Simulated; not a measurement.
## InAs (F-43m): in-plane stress against strain, fitted and tested on a withheld row

The database entry behind the starting cell differs from later determinations by our own check (about 0.4 % short), so it need not match the best structure at ambient conditions.

System: InAs (F-43m), 1 As and 1 In in the cell. From the study “InAs (F-43m) under biaxial strain in the (001) plane”.

Method: DFT LDA, scalar-relativistic, plane waves, PAW; PAW set soft_1. Settings shared by all rows: cutoff 420 eV, 12×12×12 k-mesh, Gaussian occupations. The PAW files were made for PBE; the program adapts parts of them to the functional of the run, but their partial waves stay those of PBE, an approximation that was not tested in this session. Only the zone centre was solved, so an instability at another wavevector cannot show here. The k mesh is shifted off Γ, so the gap on the mesh misses a band edge that lies there. The shift also lowers the symmetry that the program can use, which splits degenerate modes slightly; labels are left out.

Stress is positive in compression; energies are extrapolated to zero smearing, and E0 is that at rest; the edges not held and the atoms are relaxed in each cell; all runs use 12×12×12 k points and Gaussian smearing of 0.015 eV.

The table, with one value held back:

| strain (%) | in-plane stress (GPa) |
| --- | --- |
| -4 | 3.558 |
| -3 | ? |
| -2 | 1.669 |
| -1 | 0.808 |
| 0 | 0.002 |
| 1 | -0.756 |
| 2 | -1.461 |
| 3 | -2.122 |
| 4 | -2.734 |

What in-plane stress should the row at strain = -3 % hold? Fit a suitable law to the other rows.

**Law.** Hooke's law makes the stress proportional to the strain at first, and higher-order elasticity bends the line, so a cubic is fitted; stress is positive in compression. In symbols, σ = c0 + c1 x + c2 x² + c3 x³, x in %, with in-plane stress in GPa.

**Fit.** Least squares on 8 rows gives c0 = 9.3825e-4, c1 = -0.78152, c2 = 0.025677 and c3 = -3.1366e-4.

| strain (%) | computed | fit | computed − fit |
| --- | --- | --- | --- |
| -4 | 3.558 | 3.5579 | 0.0001 |
| -2 | 1.669 | 1.6692 | -0.0002 |
| -1 | 0.808 | 0.8084 | -0.0004 |
| 0 | 0.002 | 0.0009 | 0.0011 |
| 1 | -0.756 | -0.7552 | -0.0008 |
| 2 | -1.461 | -1.4619 | 0.0009 |
| 3 | -2.122 | -2.1210 | -0.0010 |
| 4 | -2.734 | -2.7344 | 0.0004 |

The slope at zero strain gives a biaxial modulus of −100 c1 = 78.2 GPa in the (001) plane.

**Prediction.** At strain = -3 % the law predicts 2.5851 GPa. The computed value is 2.584 GPa, 0.0011 below the prediction (under 0.1 % of it). The row lies between fitted rows, so this is an interpolation. The miss is 1.5 times the rms residual of the fit, 0.0007.

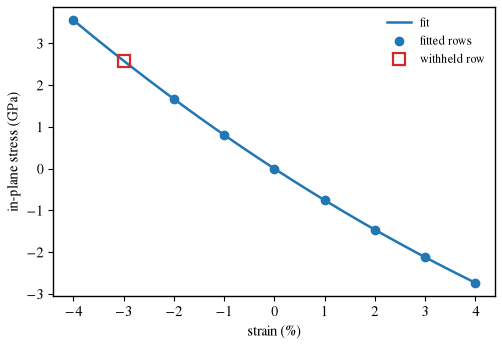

The rows, the fitted law and the withheld row.

Measured cost of this study's runs, whether or not they are used above (LDA, InAs, 2 atoms, k-mesh 12×12×12, cutoff 420 eV), all on 4 threads of Arm Neoverse V1, shared host:

| run | runs | wall time |
| --- | --- | --- |
| cell relaxation | 10 | 8.9 to 54 s each |
| DFPT phonons | 9 | 41 s to 1.9 min each |

[Hosts, paths, dates, database ids (printed as entryN), source tags and the programs' standing remarks are cut or masked in the printed files.]
